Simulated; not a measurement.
# C2H8BGaO: one molecule under many settings

How do the results and run time of C2H8BGaO respond when the settings are drawn wide?

The runs use an electronic-structure code, Gaussian basis; the settings change from run to run.

## (1) The relaxed structure

An earlier PBE0-D4 in a triple-zeta def2 set relaxation fixed the geometry.

13 atoms, charge 0, spin multiplicity 1.

Atoms are counted from 1 here; the program's logs count them from 0.

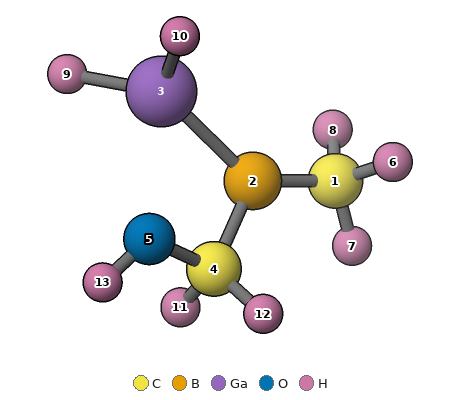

The structure; carbon yellow, boron amber, gallium purple, oxygen blue, hydrogen pink; atoms are numbered from 1 in the order of the file.

## (2) B3LYP/6-31G

Options: charge +1, multiplicity 2, atoms shaken by 0.08 Å, D3(BJ) with three-body dispersion, high accuracy.

in.yaml

```yaml
crystal:
  periodic: [false, false, false]
  atoms:
    - {symbol: C, position_ang: [-1.602161, 1.268394, 0.242433]}
    - {symbol: B, position_ang: [-0.390015, 0.495388, 0.147499]}
    - {symbol: Ga, position_ang: [1.498742, 0.119486, 0.894198]}
    - {symbol: C, position_ang: [-0.123867, -1.091769, -0.598459]}
    - {symbol: O, position_ang: [1.262656, -1.134689, -0.519660]}
    - {symbol: H, position_ang: [-1.336481, 2.082806, -0.492978]}
    - {symbol: H, position_ang: [-2.296786, 0.632209, -0.513079]}
    - {symbol: H, position_ang: [-1.983981, 1.654486, 0.924769]}
    - {symbol: H, position_ang: [1.615124, -0.650466, 2.380593]}
    - {symbol: H, position_ang: [2.839713, 1.135149, 0.654196]}
    - {symbol: H, position_ang: [-0.689825, -1.693189, -0.466624]}
    - {symbol: H, position_ang: [-0.157156, -0.723969, -1.825659]}
    - {symbol: H, position_ang: [1.361300, -2.284452, -0.761800]}
basis:
  gaussian: {orbitals: 6-31G}
total_charge: 1
magnetization: {spin_polarized: true, initial_magnetization: 1}
hamiltonian: {xc: {name: B3LYP}, dispersion: d3bjatm}
accuracy: high
```

Command:

```bash
dft run in.yaml --threads 2 --pin off --events-out ev --progress --plain --max-ram 22528MiB --backend cpu
```

The log of the run:

```text
Functional definition: B3LYP
  name "B3LYP"
  cite "Stephens, Devlin, Chabalowski & Frisch, J. Phys. Chem. 98, 11623 (1994) doi:10.1021/j100096a001"
  cite "Becke, Phys. Rev. A 38, 3098 (1988) doi:10.1103/PhysRevA.38.3098"
  cite "Lee, Yang & Parr, Phys. Rev. B 37, 785 (1988) doi:10.1103/PhysRevB.37.785"
  cite "Vosko, Wilk & Nusair, Can. J. Phys. 58, 1200 (1980) doi:10.1139/p80-159"
  parameter a0 = 0.2
  parameter ax = 0.72
  parameter ac = 0.81
  exchange = (1 - a0 - ax)*slater_x + ax*b88_x + a0*exact_x
  correlation = (1 - ac)*vwn_rpa_c + ac*lyp_c
1957 factors; integrals over basis functions are off by at most 2.1e-8 eV
mean field evaluation 1: about -57262.7509 eV, gradient 6.1e1 eV
mean field evaluation 2: about -57224.6360 eV, gradient 1.1e2 eV
mean field evaluation 4: about -57280.9291 eV, gradient 7.6e0 eV
mean field evaluation 8: about -57281.4615 eV, gradient 9.7e-1 eV
mean field evaluation 16: about -57281.4860 eV, gradient 9.5e-3 eV
mean field evaluation 32: about -57281.4860 eV, gradient 1.3e-7 eV
mean field -57281.48595423 eV, -2105.0557820321 hartree, gradient 6.2e-8 eV, S^2 0.755005; 2 other end points of the search recorded, 0 dependent functions left out
reference -57281.48600156 eV, -2105.0557837718 hartree; 32, 31 occupied and 49, 50 virtual orbitals, 1957 factors
Total energy: -57281.93657447 eV, -2105.0723420207 hartree
```

Wall time 9.5 s (2 threads of AMD EPYC 7R13, shared host).

⟨S²⟩ 0.755.

## (3) r2SCANh/cc-pVTZ

This run has charge -1, multiplicity 2, restricted open-shell orbitals, atoms shaken by 0.08 Å, finite nuclei.

in.yaml

```yaml
crystal:
  periodic: [false, false, false]
  atoms:
    - {symbol: C, position_ang: [-1.656695, 1.231987, 0.061642]}
    - {symbol: B, position_ang: [-0.361052, 0.292904, 0.128115]}
    - {symbol: Ga, position_ang: [1.354024, 0.122525, 1.044273]}
    - {symbol: C, position_ang: [-0.071612, -0.759546, -0.690490]}
    - {symbol: O, position_ang: [1.478021, -1.297890, -0.540696]}
    - {symbol: H, position_ang: [-1.328450, 2.115432, -0.584226]}
    - {symbol: H, position_ang: [-2.544373, 0.748632, -0.428698]}
    - {symbol: H, position_ang: [-2.096663, 1.710973, 1.083203]}
    - {symbol: H, position_ang: [1.661804, -0.561154, 2.314142]}
    - {symbol: H, position_ang: [2.749803, 1.117510, 0.682670]}
    - {symbol: H, position_ang: [-0.803426, -1.659336, -0.500042]}
    - {symbol: H, position_ang: [-0.383378, -0.757773, -1.914553]}
    - {symbol: H, position_ang: [1.493835, -2.289101, -0.653712]}
basis:
  gaussian: {orbitals: cc-pVTZ, nuclear_model: gaussian}
total_charge: -1
magnetization: {spin_polarized: false, initial_magnetization: 1}
hamiltonian: {xc: {name: r2SCANh}}
```

Command:

```bash
dft run in.yaml --threads 2 --pin off --events-out ev --progress --plain --max-ram 22528MiB --backend cuda --devices 0, --max-vram 18GiB
```

The log of the run:

```text
Functional definition: r2SCANh
  name "r2SCANh"
  cite "Bursch, Neugebauer, Ehlert & Grimme, J. Chem. Phys. 156, 134105 (2022) doi:10.1063/5.0086040"
  cite "Furness, Kaplan, Ning, Perdew & Sun, J. Phys. Chem. Lett. 11, 8208 (2020) doi:10.1021/acs.jpclett.0c02405"
  cite "Furness, Kaplan, Ning, Perdew & Sun, J. Phys. Chem. Lett. 11, 9248 (2020) doi:10.1021/acs.jpclett.0c03077"
  parent r2scan
  parameter a = 0.1
  parameter k0 = 0.174
  parameter k1 = 0.065
  parameter a1 = 4.9479
  exchange = (1 - a)*r2scan_x(k0 = k0, k1 = k1, a1 = a1) + a*exact_x
  correlation = r2scan_c
1558 factors; their error is unknown
mean field evaluation 1: about -57294.4015 eV, gradient 5.3e1 eV
mean field evaluation 2: about -57277.1714 eV, gradient 8.8e1 eV
mean field evaluation 4: about -57301.2825 eV, gradient 7.9e0 eV
mean field evaluation 8: about -57301.4074 eV, gradient 2.9e-1 eV
mean field evaluation 16: about -57301.4597 eV, gradient 2.3e-3 eV
mean field evaluation 32: about -57300.8724 eV, gradient 1.9e0 eV
mean field -57301.45971098 eV, -2105.7898040543 hartree, gradient 2.5e-5 eV, S^2 0.750000; 5 other end points of the search recorded, 0 dependent functions left out
reference -57301.45972899 eV, -2105.7898047161 hartree; 33, 32 occupied and 242, 243 virtual orbitals, 1558 factors
Total energy: -57301.45972899 eV, -2105.7898047161 hartree
```

Run time: 2.9 s. Hardware: 1 × H100 (card shared with other runs) with 2 threads of AMD EPYC 7R13, shared host; peak host memory 0.92 GiB.

## (4) BLYP/def2-SVP

Set apart from the defaults: unrestricted orbitals, D4 dispersion.

in.yaml

```yaml
crystal:
  periodic: [false, false, false]
  atoms:
    - {symbol: C, position_ang: [-1.591931, 1.241779, 0.046312]}
    - {symbol: B, position_ang: [-0.310618, 0.366307, 0.114925]}
    - {symbol: Ga, position_ang: [1.516773, 0.257916, 1.136749]}
    - {symbol: C, position_ang: [-0.086428, -0.893105, -0.798123]}
    - {symbol: O, position_ang: [1.295871, -1.273819, -0.604978]}
    - {symbol: H, position_ang: [-1.316759, 2.104374, -0.581069]}
    - {symbol: H, position_ang: [-2.458773, 0.772024, -0.428987]}
    - {symbol: H, position_ang: [-1.890530, 1.668808, 1.005821]}
    - {symbol: H, position_ang: [1.650973, -0.666803, 2.414813]}
    - {symbol: H, position_ang: [2.808618, 1.075399, 0.748026]}
    - {symbol: H, position_ang: [-0.761115, -1.686726, -0.441427]}
    - {symbol: H, position_ang: [-0.290866, -0.752285, -1.867379]}
    - {symbol: H, position_ang: [1.434775, -2.213859, -0.744693]}
basis:
  gaussian: {orbitals: def2-SVP}
magnetization: {spin_polarized: true, initial_magnetization: 0}
hamiltonian: {xc: {name: BLYP}, dispersion: d4}
```

Command:

```bash
dft run in.yaml --threads 2 --pin off --events-out ev --progress --plain --max-ram 22528MiB --backend cpu
```

The log of the run:

```text
Functional definition: BLYP
  name "BLYP"
  cite "Becke, Phys. Rev. A 38, 3098 (1988) doi:10.1103/PhysRevA.38.3098"
  cite "Lee, Yang & Parr, Phys. Rev. B 37, 785 (1988) doi:10.1103/PhysRevB.37.785"
  parameter beta = 0.0042
  parameter a = 0.04918
  parameter b = 0.132
  parameter c = 0.2533
  parameter d = 0.349
  exchange = b88_x(beta = beta)
  correlation = lyp_c(a = a, b = b, c = c, d = d)
1432 factors; their error is unknown
mean field evaluation 1: about -57280.3810 eV, gradient 5.6e1 eV
mean field evaluation 2: about -57254.4238 eV, gradient 9.3e1 eV
mean field evaluation 4: about -57293.7166 eV, gradient 7.0e0 eV
mean field evaluation 8: about -57293.9051 eV, gradient 1.1e-1 eV
mean field evaluation 16: about -57293.8490 eV, gradient 2.8e-4 eV
mean field -57293.84904852 eV, -2105.5101173673 hartree, gradient 1.2e-5 eV, S^2 0.000000; 0 other end points of the search recorded, 0 dependent functions left out
reference -57293.84941782 eV, -2105.5101309388 hartree; 32, 32 occupied and 96, 96 virtual orbitals, 1432 factors
Total energy: -57294.43504792 eV, -2105.5316524483 hartree
```

Run time: 2.7 s. Hardware: 2 threads of AMD EPYC 7R13, shared host.

⟨S²⟩ 0.000.

## (5) LC-wPBE/def2-TZVPP

Set apart from the defaults: atoms shaken by 0.03 Å.

in.yaml

```yaml
crystal:
  periodic: [false, false, false]
  atoms:
    - {symbol: C, position_ang: [-1.652325, 1.275133, 0.045804]}
    - {symbol: B, position_ang: [-0.298074, 0.346636, 0.081508]}
    - {symbol: Ga, position_ang: [1.522751, 0.257425, 1.129235]}
    - {symbol: C, position_ang: [-0.102714, -0.834602, -0.788393]}
    - {symbol: O, position_ang: [1.289038, -1.193594, -0.612768]}
    - {symbol: H, position_ang: [-1.275405, 2.094170, -0.590465]}
    - {symbol: H, position_ang: [-2.498549, 0.765941, -0.385064]}
    - {symbol: H, position_ang: [-1.857566, 1.687488, 0.993086]}
    - {symbol: H, position_ang: [1.725498, -0.720111, 2.442344]}
    - {symbol: H, position_ang: [2.782847, 1.041136, 0.751224]}
    - {symbol: H, position_ang: [-0.731092, -1.700947, -0.471476]}
    - {symbol: H, position_ang: [-0.259169, -0.727323, -1.881666]}
    - {symbol: H, position_ang: [1.470314, -2.191734, -0.772626]}
basis:
  gaussian: {orbitals: def2-TZVPP}
hamiltonian: {xc: {name: LC-wPBE}}
output: {forces: true}
```

Command:

```bash
dft run in.yaml --threads 2 --pin off --events-out ev --progress --plain --max-ram 22528MiB --backend cuda --devices 0, --max-vram 18GiB
```

The log of the run:

```text
Functional definition: LC-wPBE
  name "LC-wPBE"
  cite "Vydrov & Scuseria, J. Chem. Phys. 125, 234109 (2006) doi:10.1063/1.2409292"
  cite "Heyd & Scuseria, J. Chem. Phys. 120, 7274 (2004) doi:10.1063/1.1668634"
  cite "Ernzerhof & Perdew, J. Chem. Phys. 109, 3313 (1998) doi:10.1063/1.476928"
  cite "Perdew, Burke & Ernzerhof, Phys. Rev. Lett. 77, 3865 (1996) doi:10.1103/PhysRevLett.77.3865"
  parent pbe
  parameter omega = 0.4/bohr
  exchange = pbe_x_sr(omega) + exact_x_lr(omega)
  correlation = pbe_c
1520 factors; their error is unknown
506 factors; integrals over basis functions are off by at most 2.1e-5 eV
mean field evaluation 1: about -57290.9975 eV, gradient 5.6e1 eV
mean field evaluation 2: about -57292.8486 eV, gradient 5.2e1 eV
mean field evaluation 4: about -57296.6728 eV, gradient 2.2e0 eV
mean field evaluation 8: about -57296.6895 eV, gradient 1.3e-1 eV
mean field evaluation 16: about -57296.6535 eV, gradient 9.4e-4 eV
mean field -57296.65351164 eV, -2105.6131794861 hartree, gradient 6.2e-5 eV, S^2 0.000000; 0 other end points of the search recorded, 0 dependent functions left out
the calculation of the forces begins
reference -57296.65351165 eV, -2105.6131794864 hartree; 32, 32 occupied and 252, 252 virtual orbitals, 1520 factors
Total energy: -57296.65351165 eV, -2105.6131794864 hartree
Atom 0 at    -1.652325     1.275133     0.045804 Å, force     2.705208    -1.370398    -0.889869 eV/Å
Atom 1 at    -0.298074     0.346636     0.081508 Å, force    -1.963658     2.817213     1.877301 eV/Å
Atom 2 at     1.522751     0.257425     1.129235 Å, force    -0.257392    -0.803586     0.614485 eV/Å
Atom 3 at    -0.102714    -0.834602    -0.788393 Å, force     0.419703    -2.721480    -2.093013 eV/Å
Atom 4 at     1.289038    -1.193594    -0.612768 Å, force     0.972771    -3.029627    -0.337443 eV/Å
Atom 5 at    -1.275405     2.094170    -0.590465 Å, force    -0.494655    -0.057807    -0.032241 eV/Å
Atom 6 at    -2.498549     0.765941    -0.385064 Å, force    -0.370140     0.101524    -0.261313 eV/Å
Atom 7 at    -1.857566     1.687488     0.993086 Å, force    -0.421547     0.521776     1.101576 eV/Å
Atom 8 at     1.725498    -0.720111     2.442344 Å, force    -0.253160     0.592321    -0.775044 eV/Å
Atom 9 at     2.782847     1.041136     0.751224 Å, force     0.338033     0.296577    -0.090153 eV/Å
Atom 10 at    -0.731092    -1.700947    -0.471476 Å, force     0.101449     0.677965    -0.039458 eV/Å
Atom 11 at    -0.259169    -0.727323    -1.881666 Å, force    -0.239845     0.161701     0.496776 eV/Å
Atom 12 at     1.470314    -2.191734    -0.772626 Å, force    -0.536768     2.813822     0.428396 eV/Å
Dipole moment:    -0.435694    -0.410836    -0.481608 e Å
```

Wall time 2 s (1 × H100 (card shared with other runs) with 2 threads of AMD EPYC 7R13, shared host); peak host memory 0.84 GiB.

Largest force 3.914 eV/Å, dipole 3.69 D.

## (6) rPW86-PBE/def2-TZVPP

Options: multiplicity 3, high accuracy, the search for lower states set to off.

in.yaml

```yaml
crystal:
  periodic: [false, false, false]
  atoms:
    - {symbol: C, position_ang: [-1.591931, 1.241779, 0.046312]}
    - {symbol: B, position_ang: [-0.310618, 0.366307, 0.114925]}
    - {symbol: Ga, position_ang: [1.516773, 0.257916, 1.136749]}
    - {symbol: C, position_ang: [-0.086428, -0.893105, -0.798123]}
    - {symbol: O, position_ang: [1.295871, -1.273819, -0.604978]}
    - {symbol: H, position_ang: [-1.316759, 2.104374, -0.581069]}
    - {symbol: H, position_ang: [-2.458773, 0.772024, -0.428987]}
    - {symbol: H, position_ang: [-1.890530, 1.668808, 1.005821]}
    - {symbol: H, position_ang: [1.650973, -0.666803, 2.414813]}
    - {symbol: H, position_ang: [2.808618, 1.075399, 0.748026]}
    - {symbol: H, position_ang: [-0.761115, -1.686726, -0.441427]}
    - {symbol: H, position_ang: [-0.290866, -0.752285, -1.867379]}
    - {symbol: H, position_ang: [1.434775, -2.213859, -0.744693]}
basis:
  gaussian: {orbitals: def2-TZVPP}
magnetization: {spin_polarized: true, initial_magnetization: 2}
hamiltonian: {xc: {name: rPW86-PBE}}
accuracy: high
scf: {lower_state_search: off}
output: {forces: true}
```

The command is unchanged.

The log of the run:

```text
Functional definition: rPW86-PBE
  name "rPW86-PBE"
  cite "Murray, Lee & Langreth, J. Chem. Theory Comput. 5, 2754 (2009) doi:10.1021/ct900365q"
  cite "Perdew, Burke & Ernzerhof, Phys. Rev. Lett. 77, 3865 (1996) doi:10.1103/PhysRevLett.77.3865"
  parent pbe
  exchange = rpw86_x
  correlation = pbe_c
these checks for a lower state are left out or cut short: stability, starts, cluster_reference, orbital_swaps, neighbouring_geometries, increment
5034 factors; integrals over basis functions are off by at most 3.7e-8 eV
mean field evaluation 1: about -57316.1247 eV, gradient 7.0e1 eV
mean field evaluation 2: about -57184.6058 eV, gradient 1.6e2 eV
mean field evaluation 4: about -57329.0406 eV, gradient 2.9e1 eV
mean field evaluation 8: about -57336.6208 eV, gradient 6.3e-1 eV
mean field evaluation 16: about -57336.6138 eV, gradient 5.6e-3 eV
mean field evaluation 32: about -57336.6138 eV, gradient 3.9e-8 eV
mean field -57336.61381139 eV, -2107.0816934158 hartree, gradient 3.9e-8 eV, S^2 2.005954; 0 other end points of the search recorded, 0 dependent functions left out
the calculation of the forces begins
reference -57336.61382822 eV, -2107.0816940343 hartree; 33, 31 occupied and 251, 253 virtual orbitals, 5034 factors
Total energy: -57336.61382822 eV, -2107.0816940343 hartree
Atom 0 at    -1.591931     1.241779     0.046312 Å, force     0.772915     1.309976     0.179968 eV/Å
Atom 1 at    -0.310618     0.366307     0.114925 Å, force    -1.815765     0.185139    -0.731123 eV/Å
Atom 2 at     1.516773     0.257916     1.136749 Å, force     0.879845    -0.680779     0.006905 eV/Å
Atom 3 at    -0.086428    -0.893105    -0.798123 Å, force     0.073142    -0.388951     0.509333 eV/Å
Atom 4 at     1.295871    -1.273819    -0.604978 Å, force     1.024698     0.043591     0.106523 eV/Å
Atom 5 at    -1.316759     2.104374    -0.581069 Å, force    -0.436241     0.250127    -0.103096 eV/Å
Atom 6 at    -2.458773     0.772024    -0.428987 Å, force    -0.016675    -0.304300     0.112735 eV/Å
Atom 7 at    -1.890530     1.668808     1.005821 Å, force    -0.324694    -0.005785     0.132982 eV/Å
Atom 8 at     1.650973    -0.666803     2.414813 Å, force    -0.237687    -0.214117     0.152337 eV/Å
Atom 9 at     2.808618     1.075399     0.748026 Å, force    -0.046280     0.394476    -0.183078 eV/Å
Atom 10 at    -0.761115    -1.686726    -0.441427 Å, force     0.068138    -0.345982    -0.032360 eV/Å
Atom 11 at    -0.290866    -0.752285    -1.867379 Å, force    -0.031682     0.299573    -0.138464 eV/Å
Atom 12 at     1.434775    -2.213859    -0.744693 Å, force     0.090285    -0.542968    -0.012662 eV/Å
Dipole moment:    -0.009002    -0.362337    -0.146689 e Å
Checks for a lower state left out: stability, starts, cluster_reference, orbital_swaps, neighbouring_geometries, increment
```

Wall time 12 s (1 × H100 (card shared with other runs) with 2 threads of AMD EPYC 7R13, shared host); peak host memory 1.3 GiB.

Largest force 1.966 eV/Å, dipole 1.88 D, ⟨S²⟩ 2.006.

## (7) LC-wPBE/def2-TZVP

in.yaml: that of step 6 with these lines changed.

```diff
@@ -17,7 +17,4 @@
 basis:
-  gaussian: {orbitals: def2-TZVPP}
-magnetization: {spin_polarized: true, initial_magnetization: 2}
-hamiltonian: {xc: {name: rPW86-PBE}}
-accuracy: high
-scf: {lower_state_search: off}
+  gaussian: {orbitals: def2-TZVP}
+hamiltonian: {xc: {name: LC-wPBE}}
 output: {forces: true}
```

Command:

```bash
dft run in.yaml --threads 2 --pin off --events-out ev --progress --plain --max-ram 22528MiB --backend cpu
```

The log of the run:

```text
Functional definition: LC-wPBE
  name "LC-wPBE"
  cite "Vydrov & Scuseria, J. Chem. Phys. 125, 234109 (2006) doi:10.1063/1.2409292"
  cite "Heyd & Scuseria, J. Chem. Phys. 120, 7274 (2004) doi:10.1063/1.1668634"
  cite "Ernzerhof & Perdew, J. Chem. Phys. 109, 3313 (1998) doi:10.1063/1.476928"
  cite "Perdew, Burke & Ernzerhof, Phys. Rev. Lett. 77, 3865 (1996) doi:10.1103/PhysRevLett.77.3865"
  parent pbe
  parameter omega = 0.4/bohr
  exchange = pbe_x_sr(omega) + exact_x_lr(omega)
  correlation = pbe_c
1400 factors; their error is unknown
490 factors; integrals over basis functions are off by at most 1.4e-5 eV
mean field evaluation 1: about -57291.5187 eV, gradient 5.6e1 eV
mean field evaluation 2: about -57293.4288 eV, gradient 5.1e1 eV
mean field evaluation 4: about -57297.0409 eV, gradient 2.2e0 eV
mean field evaluation 8: about -57297.0568 eV, gradient 2.6e-1 eV
mean field evaluation 16: about -57297.0168 eV, gradient 6.5e-4 eV
mean field -57297.01676978 eV, -2105.6265289765 hartree, gradient 5.9e-5 eV, S^2 0.000000; 0 other end points of the search recorded, 0 dependent functions left out
the calculation of the forces begins
reference -57297.01676979 eV, -2105.6265289768 hartree; 32, 32 occupied and 188, 188 virtual orbitals, 1400 factors
Total energy: -57297.01676979 eV, -2105.6265289768 hartree
Atom 0 at    -1.591931     1.241779     0.046312 Å, force    -0.091777     0.100685    -0.043459 eV/Å
Atom 1 at    -0.310618     0.366307     0.114925 Å, force     0.208046     0.000751     0.117559 eV/Å
Atom 2 at     1.516773     0.257916     1.136749 Å, force     0.044762    -0.031433     0.005496 eV/Å
Atom 3 at    -0.086428    -0.893105    -0.798123 Å, force    -0.047569    -0.075455    -0.096120 eV/Å
Atom 4 at     1.295871    -1.273819    -0.604978 Å, force    -0.089874    -0.002216     0.027459 eV/Å
Atom 5 at    -1.316759     2.104374    -0.581069 Å, force    -0.008882    -0.083301     0.049591 eV/Å
Atom 6 at    -2.458773     0.772024    -0.428987 Å, force     0.067373     0.017707     0.034675 eV/Å
Atom 7 at    -1.890530     1.668808     1.005821 Å, force     0.027540    -0.038756    -0.048290 eV/Å
Atom 8 at     1.650973    -0.666803     2.414813 Å, force    -0.029924     0.123278    -0.171412 eV/Å
Atom 9 at     2.808618     1.075399     0.748026 Å, force    -0.189715    -0.099594     0.046135 eV/Å
Atom 10 at    -0.761115    -1.686726    -0.441427 Å, force     0.066961     0.053912    -0.009323 eV/Å
Atom 11 at    -0.290866    -0.752285    -1.867379 Å, force     0.023029     0.009087     0.081095 eV/Å
Atom 12 at     1.434775    -2.213859    -0.744693 Å, force     0.020031     0.025335     0.006592 eV/Å
Dipole moment:    -0.493067    -0.361713    -0.422129 e Å
```

It took 4.7 s on 2 threads of AMD EPYC 7R13, shared host.

Largest force 0.239 eV/Å, dipole 3.57 D.

## (8) B97M-V/def2-SVPD

This run has the search for lower states set to full.

in.yaml: that of step 7 with these lines changed.

```diff
@@ -17,4 +17,4 @@
 basis:
-  gaussian: {orbitals: def2-TZVP}
-hamiltonian: {xc: {name: LC-wPBE}}
-output: {forces: true}
+  gaussian: {orbitals: def2-SVPD}
+hamiltonian: {xc: {name: B97M-V}}
+scf: {lower_state_search: full}
```

Same command.

The log of the run:

```text
Functional definition: B97M-V
  name "B97M-V"
  cite "Mardirossian & Head-Gordon, J. Chem. Phys. 142, 074111 (2015) doi:10.1063/1.4907719"
  cite "Becke, J. Chem. Phys. 107, 8554 (1997) doi:10.1063/1.475007"
  cite "Vydrov & Van Voorhis, J. Chem. Phys. 133, 244103 (2010) doi:10.1063/1.3521275"
  # Of w^i u^j: cxij and so on, Table III.
  parameter cx00 = 1.000
  parameter cx01 = 1.308
  parameter cx02 = 1.901
  parameter cx10 = 0.416
  parameter cx11 = 3.070
  parameter css00 = 1.000
  parameter css02 = -1.855
  parameter css10 = -5.668
  parameter css32 = -20.497
  parameter css42 = -20.364
  parameter cos00 = 1.000
  parameter cos01 = 1.573
  parameter cos03 = -6.298
  parameter cos10 = 2.535
  parameter cos32 = -6.427
  parameter b = 6.0
  parameter c = 0.01
  gx(w, u) = cx00 + cx01*u + cx02*u^2 + (cx10 + cx11*u)*w
  gss(w, u) = css00 + css02*u^2 + css10*w + (css32*w^3 + css42*w^4)*u^2
  gos(w, u) = cos00 + cos01*u + cos03*u^3 + cos10*w + cos32*w^3*u^2
  exchange = spin_sum(e_x_unif_s*gx(b97_w, b97_u_x))
  correlation = spin_sum(e_c_pw_mod_same_spin*gss(b97_w, b97_u_same))
      + integral(e_c_pw_mod_opposite_spin*gos(b97_w_opposite, b97_u_opposite)) + vv10(b, c)
1609 factors; their error is unknown
mean field evaluation 1: about -57275.2685 eV, gradient 6.5e1 eV
mean field evaluation 2: about -57261.8815 eV, gradient 1.0e2 eV
mean field evaluation 4: about -57284.6142 eV, gradient 5.7e0 eV
mean field evaluation 8: about -57284.6188 eV, gradient 2.4e-1 eV
mean field evaluation 16: about -57284.6189 eV, gradient 2.7e-5 eV
mean field -57284.61894692 eV, -2105.1709173900 hartree, gradient 2.7e-5 eV, S^2 0.000000; 0 other end points of the search recorded, 0 dependent functions left out
reference -57284.61903104 eV, -2105.1709204813 hartree; 32, 32 occupied and 153, 153 virtual orbitals, 1609 factors
Total energy: -57284.61903104 eV, -2105.1709204813 hartree
```

It took 12 s on 2 threads of AMD EPYC 7R13, shared host.

(Part 1 of 2 ends here.)
